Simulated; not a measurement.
**Nudged elastic band of BH₅S**

- system: BH₅S
- method: RHF/def2-TZVP

Figures and captions count atoms from 1; the log counts them from 0 in places.

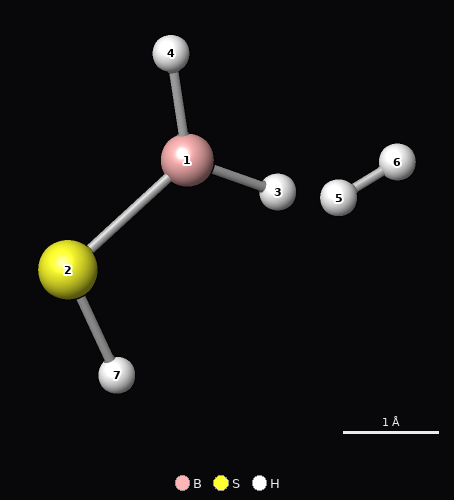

The input geometry (ball-and-stick view, seen at a tilt; atoms are numbered from 1 in the order of the input). Bond lengths as drawn: B–H 1.19 Å, B–S 1.77 Å, H–H 0.75 Å and H–S 1.34 Å.

Key numbers:

```json
{"quantity": "outcome", "value": "converged"}
{"quantity": "highest image above the start", "value": "1.515 eV"}
{"quantity": "highest image above the end", "value": "1.001 eV"}
{"quantity": "dipole moment (one image of the band)", "value": "2.13 D"}
{"quantity": "hardware", "value": "2 threads of Arm Neoverse V1, 23 GiB of memory available, shared host"}
{"quantity": "wall time", "value": "35 s (CPU time 64 s)"}
{"quantity": "peak memory", "value": "0.34 GiB"}
```

Input file:
```yaml
crystal:
  periodic: [false, false, false]
  atoms:
    - {symbol: B, position_ang: [0.100098, -0.161750, -0.914767]}
    - {symbol: S, position_ang: [1.058470, 1.298993, -0.658810]}
    - {symbol: H, position_ang: [-1.084663, -0.116773, -1.018935]}
    - {symbol: H, position_ang: [0.714497, -1.180575, -0.979824]}
    - {symbol: H, position_ang: [-0.175659, -0.748582, 2.123574]}
    - {symbol: H, position_ang: [-0.679998, -1.298098, 2.089797]}
    - {symbol: H, position_ang: [0.067154, 2.206885, -0.641035]}
basis:
  gaussian: {orbitals: def2-TZVP}
hamiltonian: {xc: hf}
neb:
  images: 5
  climbing: false
  max_iterations: 60
  initial_path: linear
  final_atoms:
    - {symbol: B, position_ang: [-0.345679, -0.749565, -0.236240]}
    - {symbol: S, position_ang: [0.667537, 0.945594, -0.194646]}
    - {symbol: H, position_ang: [-1.053709, -0.554583, -1.194631]}
    - {symbol: H, position_ang: [0.549265, -1.532234, -0.446689]}
    - {symbol: H, position_ang: [1.313613, 0.901850, 0.985441]}
    - {symbol: H, position_ang: [-0.902712, -0.851287, 0.824654]}
    - {symbol: H, position_ang: [-0.228415, 1.840328, 0.262110]}
```

Launch command:
```bash
dft run in.yaml --threads 2 --pin off --events-out ev --progress --plain --max-ram 4352MiB
```

What the program printed:
```
Functional definition: HF
  name "HF"
  cite "Fock, Z. Phys. 61, 126 (1930) doi:10.1007/BF01340294"
  parent pbe
  exchange = exact_x
  correlation = 0
767 factors; their error is unknown
mean field evaluation 1: about -11567.2092 eV, gradient 1.4e1 eV
mean field evaluation 2: about -11568.0932 eV, gradient 4.3e0 eV
mean field evaluation 4: about -11568.1938 eV, gradient 3.2e-1 eV
mean field evaluation 8: about -11568.3021 eV, gradient 5.8e-4 eV
mean field -11568.30205572 eV, -425.1272592711 hartree, gradient 2.3e-5 eV, S^2 0.000000; 0 other end points of the search recorded, 0 dependent functions left out
the calculation of the forces begins
reference -11568.30205572 eV, -425.1272592711 hartree; 13, 13 occupied and 85, 85 virtual orbitals, 767 factors
767 factors; their error is unknown
mean field evaluation 16: about -11567.6770 eV, gradient 1.2e-1 eV
mean field -11567.78774591 eV, -425.1083587339 hartree, gradient 1.8e-5 eV, S^2 0.000000; 0 other end points of the search recorded, 0 dependent functions left out
[... from here on the field's lines of each further geometry are left out, up to the last ...]
WARN: NEB end point (image 0): max|allowed force component| = 7.129e-1 eV/Å (the criterion of neb.relax_end_points is 1.000e-2). That is over neb.f_tol: it is no minimum, so the barrier can be far off. Relax it first
WARN: NEB end point (image 6): max|allowed force component| = 9.910e-1 eV/Å (the criterion of neb.relax_end_points is 1.000e-2). That is over neb.f_tol: it is no minimum, so the barrier can be far off. Relax it first
NEB iter   1: max|band force component| = 5.409e0 eV/Å  barrier→ = 5.7698 eV  barrier← = 5.2555 eV  Δτ_max = 0.2000 Å  (221 SCF iters)
NEB iter   2: max|band force component| = 3.526e0 eV/Å  barrier→ = 4.0394 eV  barrier← = 3.5251 eV  Δτ_max = 0.2000 Å  (164 SCF iters)
NEB iter   3: max|band force component| = 1.485e1 eV/Å  barrier→ = 3.0092 eV  barrier← = 2.4949 eV  Δτ_max = 0.1019 Å  (159 SCF iters)
NEB iter   4: max|band force component| = 5.973e0 eV/Å  barrier→ = 2.4609 eV  barrier← = 1.9466 eV  Δτ_max = 0.2000 Å  (141 SCF iters)
NEB iter   5: max|band force component| = 2.960e0 eV/Å  barrier→ = 1.5885 eV  barrier← = 1.0742 eV  Δτ_max = 0.2000 Å  (144 SCF iters)
NEB iter   6: max|band force component| = 8.903e-1 eV/Å  barrier→ = 1.3327 eV  barrier← = 0.8184 eV  Δτ_max = 0.1904 Å  (153 SCF iters)
NEB iter   7: max|band force component| = 7.886e-1 eV/Å  barrier→ = 1.3743 eV  barrier← = 0.8600 eV  Δτ_max = 0.0850 Å  (149 SCF iters)
NEB iter   8: max|band force component| = 4.593e-1 eV/Å  barrier→ = 1.4277 eV  barrier← = 0.9134 eV  Δτ_max = 0.0793 Å  (136 SCF iters)
NEB iter   9: max|band force component| = 1.489e-1 eV/Å  barrier→ = 1.4999 eV  barrier← = 0.9856 eV  Δτ_max = 0.0841 Å  (139 SCF iters)
NEB iter  10: max|band force component| = 1.840e-1 eV/Å  barrier→ = 1.5764 eV  barrier← = 1.0620 eV  Δτ_max = 0.0422 Å  (139 SCF iters)
NEB iter  11: max|band force component| = 5.977e-2 eV/Å  barrier→ = 1.5638 eV  barrier← = 1.0494 eV  Δτ_max = 0.0359 Å  (139 SCF iters)
NEB iter  12: max|band force component| = 5.398e-2 eV/Å  barrier→ = 1.5263 eV  barrier← = 1.0120 eV  Δτ_max = 0.0109 Å  (139 SCF iters)
the calculation of the forces begins
reference -11566.72975049 eV, -425.0694781194 hartree; 13, 13 occupied and 85, 85 virtual orbitals, 767 factors
these checks for a lower state are left out or cut short: stability, starts, cluster_reference, orbital_swaps, neighbouring_geometries, increment
767 factors; their error is unknown
mean field -11566.75536699 eV, -425.0704195086 hartree, gradient 2.4e-6 eV, S^2 0.000000; 0 other end points of the search recorded, 0 dependent functions left out
the calculation of the forces begins
reference -11566.75536699 eV, -425.0704195086 hartree; 13, 13 occupied and 85, 85 virtual orbitals, 767 factors
NEB iter  13: max|band force component| = 4.856e-2 eV/Å  barrier→ = 1.5149 eV  barrier← = 1.0006 eV  Δτ_max = 0.0000 Å  (732 SCF iters)
```

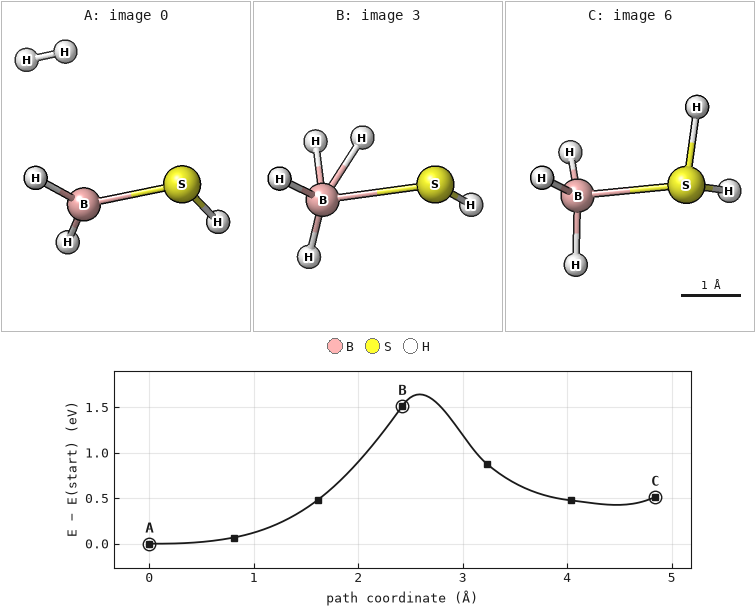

Images of the last band (counted from 0; ball-and-stick, seen at a tilt) above the energy along the path; the line is a cubic interpolation that uses the forces. The highest image is number 3, 1.515 eV above the start and 1.001 eV above the end; the end lies 0.514 eV above the start. The path is 4.84 Å long. The band converged in 13 iterations. The end points carry forces over 0.1 eV/Å, so they aren't fully relaxed minima and the barriers are approximate.

```
Total energy: -11566.78717785 eV, -425.0715885360 hartree
Atom 0 at    -0.114506    -0.555549    -0.311463 Å, force     0.467802     0.734895    -0.523454 eV/Å
Atom 1 at     0.915488     1.186648    -0.342618 Å, force    -0.044234    -0.127076    -0.517835 eV/Å
Atom 2 at    -1.213985    -0.526968    -0.762750 Å, force     0.072052     0.153759     0.236243 eV/Å
Atom 3 at     0.612716    -1.470189    -0.525090 Å, force     0.068267     0.165609     0.029124 eV/Å
Atom 4 at     0.183536     0.027086     0.893036 Å, force    -0.802130    -1.062942     0.503309 eV/Å
Atom 5 at    -0.329967    -0.683647     1.015553 Å, force     0.210528     0.261379     0.425530 eV/Å
Atom 6 at    -0.053382     2.022718     0.033333 Å, force     0.027715    -0.125623    -0.152917 eV/Å
Dipole moment:    -0.248213    -0.039490     0.365174 e Å
```

The last band as extended XYZ (Å, eV, eV/Å):
```
7
Properties=species:S:1:pos:R:3:forces:R:3 image=0 energy=-11568.30206
B     0.1001   -0.1618   -0.9148   -0.2162  -0.5177  -0.1059
S     1.0585    1.2990   -0.6588   -0.1751   0.7129   0.0556
H    -1.0847   -0.1168   -1.0189    0.1752  -0.0400   0.0083
H     0.7145   -1.1806   -0.9798   -0.1521   0.1018  -0.0052
H    -0.1757   -0.7486    2.1236   -0.3030  -0.3339   0.0103
H    -0.6800   -1.2981    2.0898    0.2939   0.3186   0.0319
H     0.0672    2.2069   -0.6410    0.3773  -0.2416   0.0050
7
Properties=species:S:1:pos:R:3:forces:R:3 image=1 energy=-11568.23496
B     0.0384   -0.3037   -0.7868    0.0132   0.0224  -0.0513
S     0.9726    1.2165   -0.6308    0.0077   0.0122  -0.0326
H    -1.1446   -0.3040   -0.7861    0.0112   0.0274  -0.0155
H     0.6634   -1.3036   -0.8991    0.0113   0.0230  -0.0637
H    -0.0175   -0.4088    1.7952   -0.0190  -0.0525   0.1287
H    -0.4881   -0.9699    1.7479   -0.0253  -0.0497   0.1112
H    -0.0244    2.0736   -0.4404    0.0009   0.0171  -0.0769
7
Properties=species:S:1:pos:R:3:forces:R:3 image=2 energy=-11567.81925
B    -0.0111   -0.3928   -0.5959    0.1201   0.1822  -0.3264
S     0.9229    1.1806   -0.5529    0.0073   0.0026  -0.2000
H    -1.1898   -0.4264   -0.7073    0.0449   0.1162   0.0298
H     0.6294   -1.3888   -0.6600    0.0374   0.0997  -0.1538
H     0.0769   -0.1978    1.3420   -0.1398  -0.2638   0.5032
H    -0.3718   -0.7824    1.3706   -0.0618  -0.1199   0.3807
H    -0.0566    2.0077   -0.1965   -0.0081  -0.0171  -0.2334
7
Properties=species:S:1:pos:R:3:forces:R:3 image=3 energy=-11566.78718
B    -0.1145   -0.5555   -0.3115    0.4678   0.7349  -0.5235
S     0.9155    1.1866   -0.3426   -0.0442  -0.1271  -0.5178
H    -1.2140   -0.5270   -0.7628    0.0721   0.1538   0.2362
H     0.6127   -1.4702   -0.5251    0.0683   0.1656   0.0291
H     0.1835    0.0271    0.8930   -0.8021  -1.0629   0.5033
H    -0.3300   -0.6836    1.0156    0.2105   0.2614   0.4255
H    -0.0534    2.0227    0.0333    0.0277  -0.1256  -0.1529
7
Properties=species:S:1:pos:R:3:forces:R:3 image=4 energy=-11567.42158
B    -0.3300   -0.8774   -0.2333   -0.3113  -0.5043   0.1298
S     0.9777    1.2407   -0.0900    0.0495   0.0945   0.2710
H    -1.2044   -0.5017   -0.9342   -0.0153  -0.0061  -0.1570
H     0.5940   -1.5048   -0.6305   -0.0117  -0.0334  -0.1344
H     0.5281    0.4558    0.9037    0.5293   0.6354   0.0044
H    -0.5334   -0.9024    0.9461   -0.2110  -0.2822  -0.0600
H    -0.0321    2.0898    0.0382   -0.0297   0.0962  -0.0539
7
Properties=species:S:1:pos:R:3:forces:R:3 image=5 energy=-11567.82578
B    -0.4031   -0.9081   -0.3128   -0.0350   0.0177  -0.0002
S     0.9010    1.0751   -0.0352   -0.0237  -0.0507   0.0508
H    -1.2211   -0.4791   -1.0663    0.0057  -0.0237  -0.0450
H     0.4828   -1.5818   -0.7394   -0.0162  -0.0230  -0.0203
H     0.9625    0.8901    1.2762    0.1232   0.1361   0.0392
H    -0.6996   -1.0224    0.8382   -0.0297  -0.0338  -0.0292
H    -0.0227    2.0263    0.0393   -0.0242  -0.0226   0.0047
7
Properties=species:S:1:pos:R:3:forces:R:3 image=6 energy=-11567.78775
B    -0.3669   -0.7264   -0.2736   -0.3471  -0.6460  -0.2011
S     0.7029    0.9290   -0.1432    0.2556   0.9910   0.8916
H    -1.0505   -0.4667   -1.2343   -0.0152  -0.0589   0.0856
H     0.5043   -1.5304   -0.5024   -0.0918  -0.0045   0.0496
H     1.3259    0.8132    1.0444   -0.1050  -0.0191  -0.4660
H    -0.9460   -0.8530    0.7727    0.0384   0.0094  -0.0691
H    -0.1699    1.8346    0.3364    0.2650  -0.2718  -0.2905
```
